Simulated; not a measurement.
# What SnTe (F-43m) distorts into, part 3 of 3

Wanted: the energy along a soft mode of SnTe (F-43m) and the structure at the end.

DFT PBEsol, scalar-relativistic, plane waves, PAW; PAW set soft_1.

So far. Step 4 (The mode frozen in, largest atomic shift 0.6 Å): The run ends at a pressure of -1.08 GPa, with forces up to 0.12 eV/Å. Step 5 (Energy along the mode, all amplitudes (two of the runs …): The lowest of the steps tried is the last one, at 0.6 Å, 13.1 meV/atom below the parent; the bottom of the well need not coincide with a step.

### Step 6. Relaxing from the distorted cell (continued)

The steps of the relaxation:

| step | energy less that of the first step (eV) | largest force component (eV/Å) | pressure (GPa) | volume (Å³) |
| --- | --- | --- | --- | --- |
| 1 | 0.0000 | 0.0881 | -1.08 | 355.41 |
| 2 | -0.0801 | 0.0859 | 0.26 | 338.24 |
| 3 | -0.1596 | 0.0933 | 0.40 | 329.41 |
| 4 | -0.2762 | 0.0888 | 0.50 | 320.24 |
| 5 | -0.5252 | 0.0278 | 0.05 | 311.57 |
| 6 | -0.7261 | 0.1476 | 1.05 | 293.07 |
| 7 | -0.7985 | 0.1261 | 0.14 | 295.94 |
| 8 | -0.8040 | 0.0624 | 0.12 | 296.64 |
| 9 | -0.8067 | 0.0184 | 0.00 | 298.12 |
| 10 | -0.8065 | 0.0107 | -0.04 | 299.86 |
| 11 | -0.8071 | 0.0012 | 0.01 | 298.69 |
| 12* | -0.8168 | 0.0012 | 0.08 | 298.69 |
| 13 | -0.8183 | 0.0067 | 0.02 | 299.09 |
| 14 | -0.8184 | 0.0046 | -0.01 | 299.23 |
| 15 | -0.8184 | 0.0003 | 0.00 | 299.21 |
| 16* | -0.8184 | 0.0003 | 0.00 | 299.21 |

Relaxation steps marked * repeat the geometry before them on a plane-wave basis chosen anew for their cell, so energy and pressure can jump there. Relaxation step 10 was tried and not accepted.

Forces are held to the 8 operations that the run works with; a distortion that breaks them can't arise in this run.

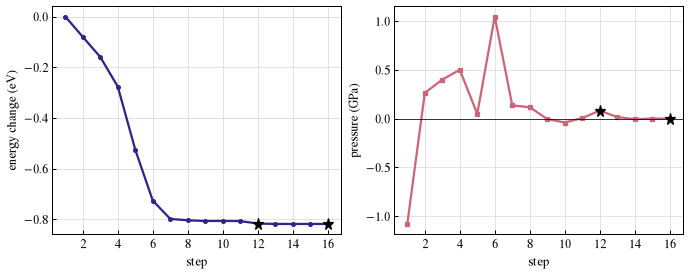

Energy and pressure along the relaxation. Stars mark steps on a basis chosen anew.

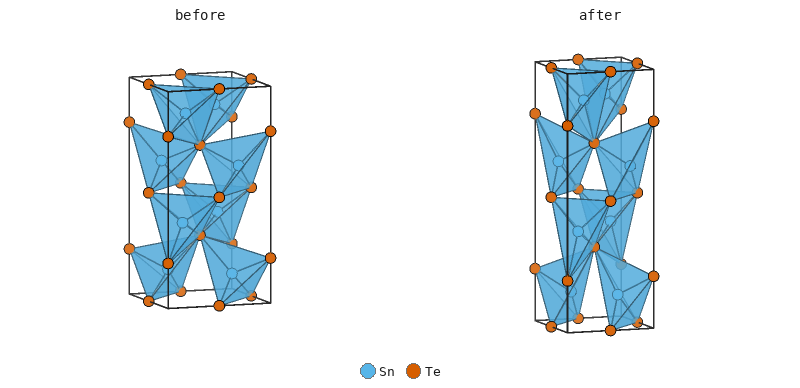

Before and after, at one scale.

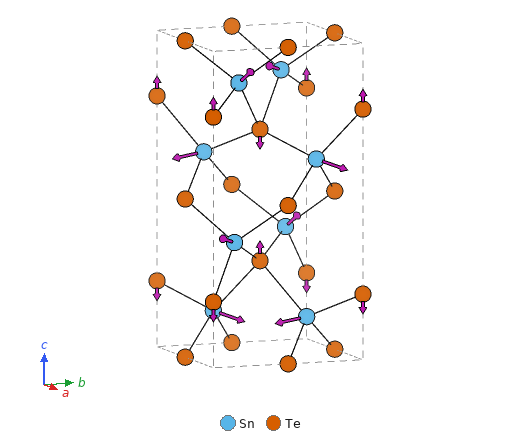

Displacements in the relaxation, exaggerated, measured against the changing cell; the longest in the cell stands for 0.26 Å. Some periodic images of atoms are drawn too.

| cell as run | before | after | change |
| --- | --- | --- | --- |
| a (Å) | 7.083 | 5.949 | -16.0 % |
| b (Å) | 7.083 | 5.949 | -16.0 % |
| c (Å) | 8.675 | 9.443 | +8.9 % |
| α (°) | 65.91 | 71.64 | +8.7 % |
| β (°) | 65.91 | 71.64 | +8.7 % |
| volume (Å³/atom) | 44.43 | 37.40 | -15.8 % |

The atoms that moved most (Å, as changes of fractional coordinates times the final cell):

| atom | dx | dy | dz | length |
| --- | --- | --- | --- | --- |
| Sn4 | 0.177 | 0.066 | 0.177 | 0.259 |
| Sn1 | 0.177 | -0.066 | -0.177 | 0.259 |
| Sn2 | -0.177 | -0.066 | 0.177 | 0.259 |
| Sn3 | -0.177 | 0.066 | -0.177 | 0.259 |
| Te7 | 0.000 | 0.122 | 0.000 | 0.122 |
| Te8 | 0.000 | -0.122 | 0.000 | 0.122 |

This step gave:

| Item | Value |
| --- | --- |
| pressure | 3.69e-4 GPa |
| volume per atom | 37.40 Å³ |

The distorted start has space group I-42m; the relaxation ends in I-42m.

### Step 7. The new phase in its own primitive cell

The relaxed structure is symmetrised, reduced to its primitive cell and relaxed tightly, as its phonons need.

input.yaml reads:

```yaml
crystal:
  lattice:
    - [-2.9744481039, 2.9744481039, 8.4547191015]
    - [2.9744481039, -2.9744481039, 8.4547191015]
    - [2.9744481039, 2.9744481039, -8.4547191015]
  atoms:
    - { symbol: Sn, position: [0.1820671516, 0.5757843199, 0.0] }
    - { symbol: Sn, position: [0.5757843199, 0.1820671516, 0.0] }
    - { symbol: Sn, position: [0.4242156801, 0.4242156801, 0.6062828317] }
    - { symbol: Sn, position: [0.8179328484, 0.8179328484, 0.3937171683] }
    - { symbol: Te, position: [0.0, 0.5, 0.5] }
    - { symbol: Te, position: [0.5, 0.0, 0.5] }
    - { symbol: Te, position: [0.2004089552, 0.2004089552, 0.0] }
    - { symbol: Te, position: [0.7995910448, 0.7995910448, 0.0] }
kpoints:
  mp_grid: { grid: [8, 8, 8] }
hamiltonian:
  xc: pbesol
  pseudopotentials: { kind: paw, paw: { folder: soft_1 }, xc_functional: pbe }
scf:
  occupations: { method: methfessel_paxton, width: 0.2 }
output:
  forces: true
  stress: true
  eigenvalues: true
relax:
  adjacent_minimum: "off"
  f_tol: 0.001
  max_steps: 60
  cell: { stress_tol: 0.01 }
```

Run with:

```console
$ dft run input.yaml --threads 4 --pin off --max-ram 10240MiB --backend cpu --events-out ev --progress --plain --runs-dir out
```

Numbers of over 12 decimals in the logs are rounded to 6 here.

Output:

```text
[...]
- [2.973856, 2.973856, -8.455009]
  atoms:
    - { symbol: Sn, position: [0.182100, 0.575703, 0.0] }
    - { symbol: Sn, position: [0.575703, 0.182100, 0.0] }
    - { symbol: Sn, position: [0.424297, 0.424297, 0.606397] }
    - { symbol: Sn, position: [0.817900, 0.817900, 0.393603] }
    - { symbol: Te, position: [0, 0.5, 0.5] }
    - { symbol: Te, position: [0.5, 0, 0.5] }
    - { symbol: Te, position: [0.200412, 0.200412, 0] }
    - { symbol: Te, position: [0.799588, 0.799588, 0] }
[key lines of the parts left out:]
SCF converged after 6 iterations
Free energy (F): -51406.097969 eV
Fermi energy:    6.806535 eV
P = ⅓ Tr σ = 0.0001 GPa (0.001 kbar)
```

Wall time 57 s (4 threads of Intel Xeon 6975P-C (Granite Rapids), shared host); peak memory 1.3 GiB.

Little changed from the start: no atom moved by 0.005 Å and no cell edge by 0.1 %.

This step gave:

| Quantity | Value |
| --- | --- |
| pressure | 9.43e-5 GPa |
| volume per atom | 37.39 Å³ |

The largest force component left is 0.47 meV/Å and the pressure is 0.000 GPa, within the tolerances set. The cell now holds 37.39 Å³/atom.

### Step 8. The phases reached

The phases reached along the modes that were followed are set side by side.

Energies are those of the first relaxation, on the mesh of the frozen mode; space group, volume and gap are those of the last relaxation. Phases, by row:

| mode frozen in | space group | energy from parent (meV/atom) | volume (Å³/atom) | gap on mesh (eV) | lowest zone-centre optical mode (cm⁻¹) | largest shift (Å) |
| --- | --- | --- | --- | --- | --- | --- |
| parent | F-43m | 0 | 44.43 | 0 | – | – |
| q = (0, -0.5, -0.5), 36i cm⁻¹ | P-6m2 | -233.4 | 30.74 | 0 | -45.6 | 1.078 |
| q = (0, -0.5, -0.5), 36i cm⁻¹ | P6_3/mmc | -298.7 | 31.46 | 0 | 13.1 | 1.082 |
| q = (0, -0.5, -0.5), 36i cm⁻¹ | P6_3/mmc | -298.7 | 31.46 | 0 | 12.8 | 1.083 |
| q = (0.25, -0.5, -0.25), 36i cm⁻¹ | I-42m | -115.2 | 37.39 | 0 | – | 0.839 |

### Step 9. Outcome

| Property | Result |
| --- | --- |
| unstable mode of the parent | q = (0.25, -0.5, -0.25), 36i cm⁻¹ |
| depth at the lowest point sampled | 13.1 meV/atom |
| largest atomic shift at that point | 0.6 Å |
| space group reached (within 0.01 Å) | I-42m |
| energy gained over the parent (first relaxation, on the mesh of the frozen mode) | 115 meV/atom |
| volume per atom, phase reached | 37.4 Å³ |

Along this mode the structure falls into I-42m, 115 meV/atom below the parent. At the parent's cell the well is 13.06 meV/atom deep on the steps tried, with its lowest point at a shift of 0.6 Å. That is the last step tried, so the steps alone don't bracket the bottom of the well. Relaxing atoms and cell changes the gain by +102.19 meV/atom against the lowest step (energies at zero smearing). Most of the total comes from this relaxation. The modes of the phase reached were not computed on this path. Of the 4 patterns followed to their end from this parent, this one ends 183 meV/atom above the lowest, P6_3/mmc. Each path keeps the symmetry of its pattern, so a lower phase may lie along a pattern not tried. Where the functional closes the gap at Γ, the partly filled states at that one point of a Γ-centred mesh soften the zone-centre modes by up to a few per cent. With no gap, or one that is small against the smearing, the frequencies hang on the k mesh and the smearing, most of all near Kohn anomalies. A semilocal functional can close a gap that the real compound would have, so the metallic treatment may be an artefact of the level. Spin-orbit coupling is left out, which can matter for the heavy elements here. The PAW files were made for PBE and serve the other functionals too. A phonon run warned that its eigensolver left some bands unconverged in a pass.

[Logs are printed without paths, hosts, clocks, repeated set-up lines and the standing remarks that a program may print on its own settings, such as how far it seeks lower states.]

[Hosts, paths, dates, database ids (printed as entryN), source tags and the programs' standing remarks are cut or masked in the printed files.]
